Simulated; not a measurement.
# SnS (F-43m): converging a phonon calculation, part 3 of 3

Wanted: convergence of the phonons of SnS (F-43m) against cost.

DFT PBEsol, scalar-relativistic, plane waves, PAW; PAW set soft_1.

So far, highest frequency on the path or at a solved wavevector (cm⁻¹): step 3 (phonons on a q mesh) 200; step 4 (q mesh 2×2×2) 186; step 11 (q mesh 2×2×2) 186; step 12 (k-mesh 18×18×18, q mesh 2×2×2) 187. The relaxed cell has a = 6.419 Å (conventional setting).

### Step 13. Side by side

Times are for 4 threads of Arm Neoverse V1, shared host. The series side by side:

```csv
no.,k-mesh,lowest mode on the q mesh (acoustic modes at Γ apart) (cm⁻¹),highest frequency on the path or at a solved wavevector (cm⁻¹),time,memory (GiB)
1,8×8×8,-116.0,196.6,18 s,0.65
2,12×12×12,-120.4,186.3,47 s,1.2
3,18×18×18,-119.4,186.6,2.4 min,3.1
```

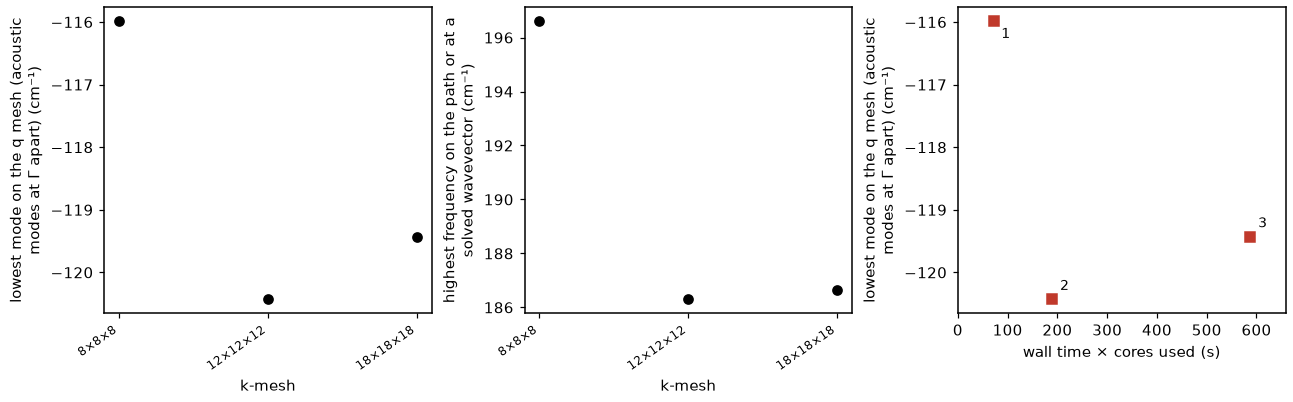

The series as plots; the last panel sets the first result against cost, with the runs numbered as in the table.

The runs together. Phonon density of states against wavenumber; read off at these points; values in 1/cm⁻¹/cell:

```csv
wavenumber (cm⁻¹),8×8×8,12×12×12,18×18×18
-100.0,0.00982,0.00983,0.00983
-80.0,0.0103,0.0104,0.0104
-60.0,0.0118,0.0121,0.0121
-40.0,0.0160,0.0163,0.0163
-32.5,0.0193,0.0189,0.0190
-20.0,0.0137,0.0139,0.0140
0.0,0.00947,0.00925,0.0093
20.0,0.00903,0.00899,0.00907
40.0,0.0107,0.0103,0.0104
60.0,0.0126,0.00760,0.00788
80.0,0.0226,0.0314,0.0297
87.5,0.0791,0.0929,0.0934
92.5,0.0823,0.0615,0.0635
100.0,0.0361,0.0431,0.0416
107.5,0.0406,0.0343,0.0358
120.0,0.0328,0.0333,0.0333
132.5,0.0673,0.0586,0.0587
140.0,0.0255,0.0265,0.0269
160.0,0.0324,0.0379,0.0381
167.5,0.0384,0.0335,0.0335
180.0,0.0134,0.0104,0.0106
```

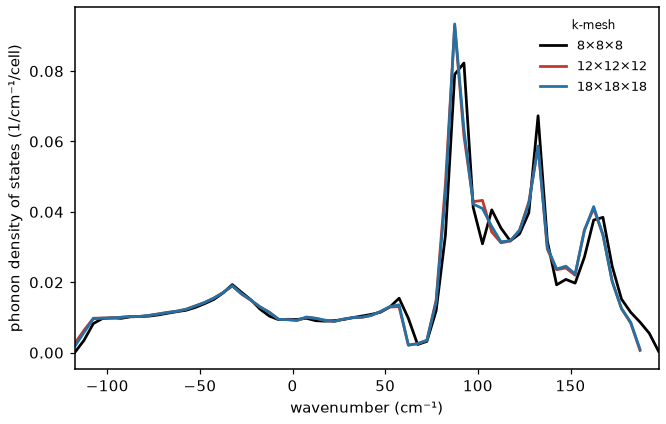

Phonon density of states, plotted against wavenumber.

The runs together, line S. Partial phonon density of states, S against wavenumber; read off at these points; values in 1/cm⁻¹/cell:

```csv
wavenumber (cm⁻¹),8×8×8,12×12×12,18×18×18
-100.0,0.0114,0.00889,0.00978
-81.8,0.0135,0.00700,0.00807
-75.0,0.00618,0.00674,0.00680
-62.8,0.0123,0.00934,0.0108
-50.0,0.00809,0.00885,0.00946
-25.0,0.00564,0.00730,0.00763
0.0,5.3e-4,8.0e-4,7.8e-4
25.0,0.00450,0.00411,0.00447
50.0,0.00508,0.00585,0.00617
75.0,7.0e-4,8.3e-4,8.3e-4
91.7,0.0147,0.0131,0.0134
100.0,0.00851,0.00822,0.00813
125.0,0.0185,0.0214,0.0209
131.9,0.0357,0.0335,0.0336
134.0,0.0368,0.0325,0.0329
150.0,0.0144,0.0196,0.0201
161.5,0.0268,0.0346,0.0353
167.8,0.0342,0.0293,0.0288
175.0,0.0182,0.0153,0.0151
200.0,2.5e-4,0,0
```

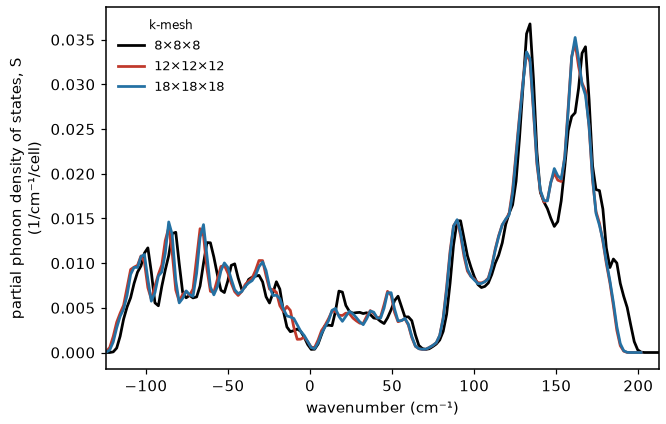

Partial phonon density of states, S against wavenumber.

### Step 14. Another cutoff, cutoff 170 eV, q mesh 2×2×2

The cutoff is set to 170 eV on a small fixed q mesh.

input.yaml

```yaml
crystal:
  lattice:
    - [0.0, 3.209302437, 3.209302437]
    - [3.209302437, 0.0, 3.209302437]
    - [3.209302437, 3.209302437, 0.0]
  atoms:
    - { symbol: Sn, position: [0.0, 0.0, 0.0] }
    - { symbol: S, position: [0.75, 0.75, 0.75] }
kpoints:
  mp_grid: { grid: [12, 12, 12] }
hamiltonian:
  xc: pbesol
  pseudopotentials: { kind: paw, paw: { folder: soft_1 }, xc_functional: pbe }
scf:
  occupations: { method: methfessel_paxton, width: 0.2 }
output:
  eigenvalues: true
phonons:
  method: dfpt
  qmesh: [2, 2, 2]
  temperatures: { t_max: 1000, t_step: 50 }
  qpath:
    path:
      - [[0.0, 0.0, 0.0], [-0.5, -0.5, 0.0], [-0.375, -0.375, 0.25]]
      - [[-0.375, 0.0, 0.375], [0.0, 0.0, 0.0], [0.0, 0.0, 0.5], [-0.5, -0.25, 0.25], [-0.5, -0.5, 0.0]]
    npoints: 10
basis:
  ecutwfc: 170
```

Run with:

```bash
$ dft run input.yaml --threads 4 --pin off --max-ram 10240MiB --backend cpu --events-out ev --progress --plain --runs-dir out
```

Numbers of over 12 decimals in the logs are rounded to 6 here.

The log of the run:

```text
Warning: basis.ecutwfc = 170 eV is below the records' recommended 420 eV, and the density's cutoff is lower with it unless basis.ecutrho_ratio is high enough to keep the records' density cutoff: compare with a run at a higher cutoff
[...]
Crystal: 2 atoms, lattice volume = 66.109 Å³
Basis set: ecut = 170 eV, 331 PW (Γ), exchange–correlation on 40×40×40 points (8 copies of the dense FFT grid, shifted against one another)
Bands: 14, of which v1, the nominal top of the filled ones, is band 10 counted from 1 (9 counted from 0)
Symmetry: 24 space group operations
k-points: 72 of 1728 (time reversal used)
[...]
SCF iter   1: F=—  HF=-6823.384945 eV  |F-HF|=—  |Δ(HF+E_count)|=         —  Δρ=6.06e-2  dr2=1.57e0  ethr=3.10e-3  ⟨swp⟩=4.7  Hψ=5241  notcnv=0
[...]
SCF iter   9: F=-6822.204599 eV  HF=-6822.204599 eV  |F-HF|=0.00e0  |Δ(HF+E_count)|=  9.09e-12  S|Δr|=    0.00e0  Δρ=9.33e-9  dr2=1.03e-13  ethr=1.00e-12  ⟨swp⟩=5.4  Hψ=3905  notcnv=0
SCF 1 converged in 9 iterations: F = -6822.204599 eV  dr2 = 1.03e-13
[...]
SCF iter   5: F=-6822.204599 eV  HF=-6822.204599 eV  |F-HF|=3.64e-12  |Δ(HF+E_count)|=  3.64e-12  S|Δr|=    0.00e0  Δρ=7.09e-8  dr2=4.00e-12  ethr=1.00e-12  ⟨swp⟩=2.6  Hψ=2580  notcnv=0
SCF 2 converged in 5 iterations: F = -6822.204599 eV  dr2 = 4.00e-12
k-points: 280 of 1728 (irreducible under 4 space group operations, time reversal used)
[...]
SCF iter   5: F=-6822.205264 eV  HF=-6822.205264 eV  |F-HF|=5.37e-11  |Δ(HF+E_count)|=   1.25e-9  Δρ=1.57e-7  dr2=4.20e-11  ethr=1.00e-12  ⟨swp⟩=4.2  Hψ=16392  notcnv=0
SCF 3 converged in 5 iterations: F = -6822.205264 eV  dr2 = 4.20e-11
[...]
DFPT response loops at Γ: preconditioner auto → none (the input reference at scf.mixing.eps_inf says where Resta's filter doesn't serve); β = 0.50; Broyden in place of MSR1
[...]
SCF converged after 9 iterations
[...]
Free energy (F): -6822.204599 eV
[...]
Internal energy: -6822.206617 eV  (E = F + TS)
E sigma→0 (E₀):  -6822.205103 eV
Entropy (-TS):   0.002018 eV (1.009 meV/atom)
Fermi energy:    5.275757 eV
[...]
--- Band table (eV; the first three rows and the last of 72) ---
  k-point 0: bands = [... 6 lower, 0.1438, 2.8178, 2.8178, 2.8178, 7.1959, 7.1959, 7.1959, 10.4699]
  k-point 1: bands = [... 6 lower, -0.0739, 2.7789, 2.7789, 2.9381, 7.1185, 7.2697, 7.2697, 10.8082]
  k-point 2: bands = [... 6 lower, -0.5746, 2.6789, 2.6789, 3.1591, 7.1261, 7.4602, 7.4602, 11.5402]
  k-point 71: bands = [... 6 lower, -2.5286, 1.2826, 1.3596, 5.2445, 7.4301, 7.5386, 9.7779, 10.6889]
[...]
ASR residual: 7.191e-4 → 0.000e0 eV/Å²; symmetrization residual: 7.624e-6 eV/Å²
  ASR residual per site (eV/Å²): 2.50e-5 7.19e-4
  Γ frequencies (cm⁻¹): 0.00 0.00 0.00 141.81 141.81 141.81
  Unit cell's response to a homogeneous field, on a k mesh of 12×12×12: 1 representative field direction (Σ response iterations 8)
  ε∞ (high-frequency dielectric tensor):
        9.252416     0.000000     0.000000
       -0.000000     9.252416    -0.000000
       -0.000000     0.000000     9.252416
  ε⁰ (static dielectric tensor): not given — the deck does not say what the cell's rigid motions are, and on a molecule in a box or a wire the rigid rotations would enter the sum over the modes at Γ. For a crystal or a slab, whose only rigid motions are the translations, set phonons.rigid_motions: translations.
  Born effective charges Z* (e; rows j = field, columns β = displacement):
    site 0:
         2.57364    0.00000    0.00000
         0.00000    2.57364   -0.00000
        -0.00000   -0.00000    2.57364
    site 1:
        -2.57364   -0.00000   -0.00000
        -0.00000   -2.57364    0.00000
         0.00000    0.00000   -2.57364
  Z* charge neutrality: 3.184e-5 e pre-enforcement
  k-mesh period / interband length: 54.5 Å / 2.31 Å = 23.62 at k = (0.1667, -0.5000, -0.3333), direct gap 1.361 eV — 14 or more, which is no proof of convergence
  optical modes at Γ without the LO–TO term, one row a degenerate level:
      ω (cm⁻¹)  modes    IR ((D/Å)²/amu)
        141.81      3            18.1611
  optical modes at Γ + LO–TO along q̂ = [1.0000, 0.0000, 0.0000]:
      ω (cm⁻¹)  modes    IR ((D/Å)²/amu)
        141.81      2            12.1074
        203.02      1             6.0537
  optical modes at Γ + LO–TO along q̂ = [0.0000, 1.0000, 0.0000]:
      ω (cm⁻¹)  modes    IR ((D/Å)²/amu)
        141.81      2            12.1074
        203.02      1             6.0537
  optical modes at Γ + LO–TO along q̂ = [0.0000, 0.0000, 1.0000]:
      ω (cm⁻¹)  modes    IR ((D/Å)²/amu)
        141.81      2            12.1074
        203.02      1             6.0537
--- Phonons (arbitrary-q DFPT): 3 irreducible q on the 2×2×2 mesh ---
[...]
interpolated dispersion: 63 rows × 6 modes
[...]
```

Wall time 21 s (4 threads of Arm Neoverse V1, shared host); peak memory 0.63 GiB; 80 s of CPU time.

The run finished; it serves as a test, and its numbers are not taken as the result.

### Step 15. Another cutoff, cutoff 230 eV, q mesh 2×2×2

The cutoff is set to 230 eV on a small fixed q mesh.

Changes to input.yaml since step 14:

```diff
@@ -27,2 +27,2 @@
 basis:
-  ecutwfc: 170
+  ecutwfc: 230
```

The log of the run:

```text
[...]
Crystal: 2 atoms, lattice volume = 66.109 Å³
Basis set: ecut = 230 eV, 531 PW (Γ), exchange–correlation on 48×48×48 points (8 copies of the dense FFT grid, shifted against one another)
Bands: 14, of which v1, the nominal top of the filled ones, is band 10 counted from 1 (9 counted from 0)
Symmetry: 24 space group operations
k-points: 72 of 1728 (time reversal used)
[...]
SCF iter   1: F=—  HF=-6834.051845 eV  |F-HF|=—  |Δ(HF+E_count)|=         —  Δρ=2.01e-2  dr2=4.61e-1  ethr=3.10e-3  ⟨swp⟩=6.0  Hψ=5994  notcnv=0
[...]
SCF iter  10: F=-6833.935167 eV  HF=-6833.935167 eV  |F-HF|=3.64e-12  |Δ(HF+E_count)|=  3.46e-11  S|Δr|=    0.00e0  Δρ=2.51e-8  dr2=3.38e-13  ethr=1.00e-12  ⟨swp⟩=6.1  Hψ=4191  notcnv=0
SCF 1 converged in 10 iterations: F = -6833.935167 eV  dr2 = 3.38e-13
[...]
SCF iter   4: F=-6833.935167 eV  HF=-6833.935167 eV  |F-HF|=5.46e-12  |Δ(HF+E_count)|=  1.82e-11  S|Δr|=    0.00e0  Δρ=1.34e-7  dr2=7.23e-12  ethr=1.00e-12  ⟨swp⟩=1.4  Hψ=2691  notcnv=0
SCF 2 converged in 4 iterations: F = -6833.935167 eV  dr2 = 7.23e-12
[...]
SCF converged after 10 iterations
[...]
Free energy (F): -6833.935167 eV
[...]
Internal energy: -6833.937008 eV  (E = F + TS)
E sigma→0 (E₀):  -6833.935627 eV
Entropy (-TS):   0.001842 eV (0.921 meV/atom)
Fermi energy:    5.343445 eV
[...]
--- Band table (eV; the first three rows and the last of 72) ---
  k-point 0: bands = [... 6 lower, 0.3810, 2.7542, 2.7542, 2.7542, 7.0905, 7.0905, 7.0905, 10.6097]
  k-point 1: bands = [... 6 lower, 0.1486, 2.7128, 2.7128, 2.8984, 7.0280, 7.1631, 7.1631, 10.9342]
  k-point 2: bands = [... 6 lower, -0.3765, 2.6077, 2.6077, 3.1396, 7.0307, 7.3482, 7.3482, 11.6282]
  k-point 71: bands = [... 6 lower, -2.2421, 1.2008, 1.2850, 5.3557, 7.3233, 7.3616, 9.6713, 10.6013]
[...]
ASR residual: 4.786e-5 → 0.000e0 eV/Å²; symmetrization residual: 3.086e-6 eV/Å²
  ASR residual per site (eV/Å²): 4.79e-5 2.96e-5
  Γ frequencies (cm⁻¹): 0.00 0.00 0.00 154.66 154.66 154.66
--- Phonons (arbitrary-q DFPT): 3 irreducible q on the 2×2×2 mesh ---
[...]
interpolated dispersion: 62 rows × 6 modes
[...]
```

Run time: 22 s. Hardware: 4 threads; peak memory 0.79 GiB.

The run finished; it serves as a test, and its numbers are not taken as the result.

### Step 16. Another cutoff, cutoff 290 eV, q mesh 2×2×2

The cutoff is set to 290 eV on a small fixed q mesh.

Changes to input.yaml since step 15:

```diff
@@ -27,2 +27,2 @@
 basis:
-  ecutwfc: 230
+  ecutwfc: 290
```

The log of the run:

```text
[...]
Crystal: 2 atoms, lattice volume = 66.109 Å³
Basis set: ecut = 290 eV, 725 PW (Γ), exchange–correlation on 54×54×54 points (8 copies of the dense FFT grid, shifted against one another)
Bands: 14, of which v1, the nominal top of the filled ones, is band 10 counted from 1 (9 counted from 0)
Symmetry: 24 space group operations
k-points: 72 of 1728 (time reversal used)
[...]
SCF iter   1: F=—  HF=-6835.015840 eV  |F-HF|=—  |Δ(HF+E_count)|=         —  Δρ=1.83e-2  dr2=4.50e-1  ethr=3.10e-3  ⟨swp⟩=6.3  Hψ=6335  notcnv=0
[...]
SCF iter   9: F=-6834.902754 eV  HF=-6834.902754 eV  |F-HF|=1.82e-12  |Δ(HF+E_count)|=  3.81e-10  S|Δr|=    0.00e0  Δρ=8.93e-8  dr2=4.22e-12  ethr=1.00e-12  ⟨swp⟩=7.5  Hψ=5072  notcnv=0
SCF 1 converged in 9 iterations: F = -6834.902754 eV  dr2 = 4.22e-12
[...]
SCF iter   4: F=-6834.902754 eV  HF=-6834.902754 eV  |F-HF|=7.28e-12  |Δ(HF+E_count)|=  1.55e-11  S|Δr|=    0.00e0  Δρ=1.47e-7  dr2=8.03e-12  ethr=1.00e-12  ⟨swp⟩=1.4  Hψ=2474  notcnv=0
SCF 2 converged in 4 iterations: F = -6834.902754 eV  dr2 = 8.03e-12
[...]
SCF converged after 9 iterations
[...]
Free energy (F): -6834.902754 eV
[...]
Internal energy: -6834.904265 eV  (E = F + TS)
E sigma→0 (E₀):  -6834.903132 eV
Entropy (-TS):   0.001511 eV (0.755 meV/atom)
Fermi energy:    5.334691 eV
[...]
--- Band table (eV; the first three rows and the last of 72) ---
  k-point 0: bands = [... 6 lower, 0.3921, 2.7438, 2.7438, 2.7438, 7.0506, 7.0506, 7.0506, 10.6274]
  k-point 1: bands = [... 6 lower, 0.1595, 2.7022, 2.7022, 2.8879, 6.9934, 7.1239, 7.1239, 10.9468]
  k-point 2: bands = [... 6 lower, -0.3672, 2.5957, 2.5957, 3.1319, 6.9981, 7.3096, 7.3096, 11.6285]
  k-point 71: bands = [... 6 lower, -2.2113, 1.1856, 1.2657, 5.3666, 7.2986, 7.3088, 9.6192, 10.5743]
[...]
ASR residual: 4.741e-5 → 0.000e0 eV/Å²; symmetrization residual: 1.726e-6 eV/Å²
  ASR residual per site (eV/Å²): 3.78e-5 4.74e-5
  Γ frequencies (cm⁻¹): 0.00 0.00 0.00 154.28 154.28 154.28
--- Phonons (arbitrary-q DFPT): 3 irreducible q on the 2×2×2 mesh ---
[...]
interpolated dispersion: 62 rows × 6 modes
[...]
```

Elapsed: 33 s, on 4 threads; peak memory 0.89 GiB.

The run finished; it serves as a test, and its numbers are not taken as the result.

### Step 17. Another cutoff, cutoff 360 eV, q mesh 2×2×2

The cutoff is set to 360 eV on a small fixed q mesh.

Changes to input.yaml since step 16:

```diff
@@ -27,2 +27,2 @@
 basis:
-  ecutwfc: 290
+  ecutwfc: 360
```

The log of the run:

```text
[...]
Crystal: 2 atoms, lattice volume = 66.109 Å³
Basis set: ecut = 360 eV, 965 PW (Γ), exchange–correlation on 60×60×60 points (8 copies of the dense FFT grid, shifted against one another)
Bands: 14, of which v1, the nominal top of the filled ones, is band 10 counted from 1 (9 counted from 0)
Symmetry: 24 space group operations
k-points: 72 of 1728 (time reversal used)
[...]
k-point 71: bands = [... 6 lower, -2.2091, 1.1842, 1.2640, 5.3673, 7.2959, 7.2987, 9.6117, 10.5703]
[...]
ASR residual: 4.603e-5 → 0.000e0 eV/Å²; symmetrization residual: 7.310e-7 eV/Å²
  ASR residual per site (eV/Å²): 2.91e-6 4.60e-5
  Γ frequencies (cm⁻¹): 0.00 0.00 0.00 152.97 152.97 152.97
--- Phonons (arbitrary-q DFPT): 3 irreducible q on the 2×2×2 mesh ---
[...]
interpolated dispersion: 62 rows × 6 modes
[...]
[key lines of the parts left out:]
SCF converged after 9 iterations
Free energy (F): -6834.962140 eV
Fermi energy:    5.332307 eV
```

Run time: 40 s. Hardware: 4 threads; peak memory 1.1 GiB; 2.6 min of CPU time.

Frequencies (cm⁻¹) solved at each irreducible wavevector; negative means imaginary. Frequencies by wavevector, by row:

```csv
q in reciprocal lattice units,star,mode 1,mode 2,mode 3,mode 4,mode 5,mode 6
0 0 0,1,0,0,0,153,153,153
0 0 -0.5,4,-30.1,-30.1,102.4,133.2,133.2,176.1
0 -0.5 -0.5,3,-120.3,-120.3,77.2,77.2,102.5,186.4
```

The highest optical mode at the zone centre (no LO-TO term) is 153.0 cm⁻¹, +0.1 cm⁻¹ against the base run.

### Step 18. Another cutoff, cutoff 550 eV, q mesh 2×2×2

The cutoff is set to 550 eV on a small fixed q mesh.

Changes to input.yaml since step 17:

```diff
@@ -27,2 +27,2 @@
 basis:
-  ecutwfc: 360
+  ecutwfc: 550
```

The log of the run:

```text
[...]
Crystal: 2 atoms, lattice volume = 66.109 Å³
Basis set: ecut = 550 eV, 1917 PW (Γ), exchange–correlation on 72×72×72 points (8 copies of the dense FFT grid, shifted against one another)
Bands: 14, of which v1, the nominal top of the filled ones, is band 10 counted from 1 (9 counted from 0)
Symmetry: 24 space group operations
k-points: 72 of 1728 (time reversal used)
[...]
k-point 71: bands = [... 6 lower, -2.2092, 1.1840, 1.2639, 5.3671, 7.2952, 7.2979, 9.6102, 10.5694]
[...]
ASR residual: 2.545e-5 → 0.000e0 eV/Å²; symmetrization residual: 4.268e-6 eV/Å²
  ASR residual per site (eV/Å²): 2.54e-5 1.48e-5
  Γ frequencies (cm⁻¹): 0.00 0.00 0.00 152.83 152.83 152.83
--- Phonons (arbitrary-q DFPT): 3 irreducible q on the 2×2×2 mesh ---
[...]
interpolated dispersion: 62 rows × 6 modes
[...]
[key lines of the parts left out:]
SCF converged after 9 iterations
Free energy (F): -6834.965095 eV
Fermi energy:    5.331879 eV
```

Run time: 74 s. Hardware: 4 threads; peak memory 1.6 GiB; 4.8 min of CPU time.

The highest optical mode at the zone centre (no LO-TO term) is 152.8 cm⁻¹, -0.1 cm⁻¹ against the base run.

### Step 19. Summary of results

```yaml
highest_optical_mode_at_the_zone_centre_no_lo_to_term_k_mesh_4x4x4: 171 cm⁻¹
highest_optical_mode_at_the_zone_centre_no_lo_to_term_k_mesh_6x6x6: 159 cm⁻¹
highest_optical_mode_at_the_zone_centre_no_lo_to_term_k_mesh_8x8x8: 154 cm⁻¹
highest_optical_mode_at_the_zone_centre_no_lo_to_term_k_mesh_12x12x12: 153 cm⁻¹
highest_optical_mode_at_the_zone_centre_no_lo_to_term_k_mesh_18x18x18: 154 cm⁻¹
highest_optical_mode_at_the_zone_centre_no_lo_to_term_cutoff_170_ev: 142 cm⁻¹
highest_optical_mode_at_the_zone_centre_no_lo_to_term_cutoff_230_ev: 155 cm⁻¹
highest_optical_mode_at_the_zone_centre_no_lo_to_term_cutoff_290_ev: 154 cm⁻¹
highest_optical_mode_at_the_zone_centre_no_lo_to_term_cutoff_360_ev: 153 cm⁻¹
highest_optical_mode_at_the_zone_centre_no_lo_to_term_cutoff_550_ev: 153 cm⁻¹
```

In words: The base run has imaginary modes (down to 120i cm⁻¹), and the series also tests whether they stay. Over the whole q mesh series, coarse runs included, the lowest frequency on the path runs from -135.0 to -120.4 cm⁻¹; from 4×4×4 on it stays within 0.1 cm⁻¹ of the finest run (6×6×6), against a tolerance of 1.2. Over the whole k mesh series, coarse runs included, the lowest mode on the q mesh (acoustic modes at Γ apart) runs from -121.3 to -94.7 cm⁻¹; from 12×12×12 on all solved modes stay within 1.0 cm⁻¹ of the finest run (18×18×18), against a tolerance of 1.9. Over the whole cutoff series, coarse runs included, the lowest mode on the q mesh (acoustic modes at Γ apart) runs from -123.7 to -118.2 cm⁻¹; from 290 eV on all solved modes stay within 1.8 cm⁻¹ of the finest run (550 eV), against a tolerance of 1.9. All runs share the cell relaxed at the base settings, which is not exactly at rest under another k mesh or cutoff. Where the functional closes the gap at Γ, the partly filled states at that one point of a Γ-centred mesh soften the zone-centre modes by up to a few per cent. With no gap, or one that is small against the smearing, the frequencies hang on the k mesh and the smearing, most of all near Kohn anomalies. A semilocal functional can close a gap that the real compound would have, so the metallic treatment may be an artefact of the level. Spin-orbit coupling is left out, which can matter for the heavy elements here. The PAW files were made for PBE and serve the other functionals too. A phonon run warned that its eigensolver left some bands unconverged in a pass. These are harmonic frequencies at zero temperature: anharmonic shifts, linewidths and thermal expansion are left out.

[Logs are printed without paths, hosts, clocks, repeated set-up lines and the standing remarks that a program may print on its own settings, such as how far it seeks lower states.]

[Hosts, paths, dates, database ids (printed as entryN), source tags and the programs' standing remarks are cut or masked in the printed files.]
